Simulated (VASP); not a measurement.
# Band structure of Se

Selenium (Se) (space group P3₁21, No. 152), a = 4.366 Å and c = 4.954 Å. The bands below were taken from a TB-mBJ calculation with spin–orbit coupling by VASP (a plane-wave cutoff of 350 eV and 6 × 6 × 4 k-points). Dots are the computed points. Zero is the top of the valence band.

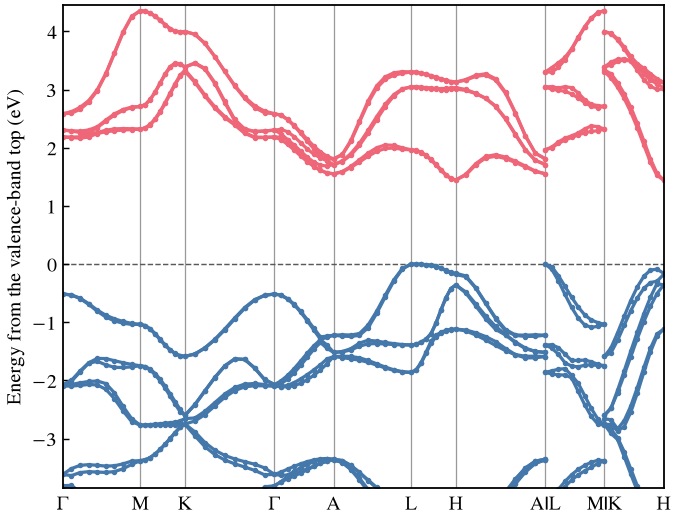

On the lines shown, the highest filled state is at L, the lowest empty one at H. That makes an indirect gap of 1.45 eV. Vertical transitions start at 1.60 eV, at H.

| point | highest filled (eV) | lowest empty (eV) | difference (eV) |
| --- | --- | --- | --- |
| Γ | −0.51 | 2.18 | 2.70 |
| M | −1.04 | 2.32 | 3.36 |
| K | −1.59 | 3.31 | 4.89 |
| A | −1.22 | 1.55 | 2.77 |
| L | 0.00 | 1.96 | 1.96 |
| H | −0.16 | 1.45 | 1.60 |

Run time: 65 s on 4 MPI ranks of AMD EPYC 9R45 (Zen 5), shared host (VASP, SCF and bands, TB-mBJ, spin-orbit, Se, 3 atoms, k-mesh 6×6×4, cutoff 350 eV).
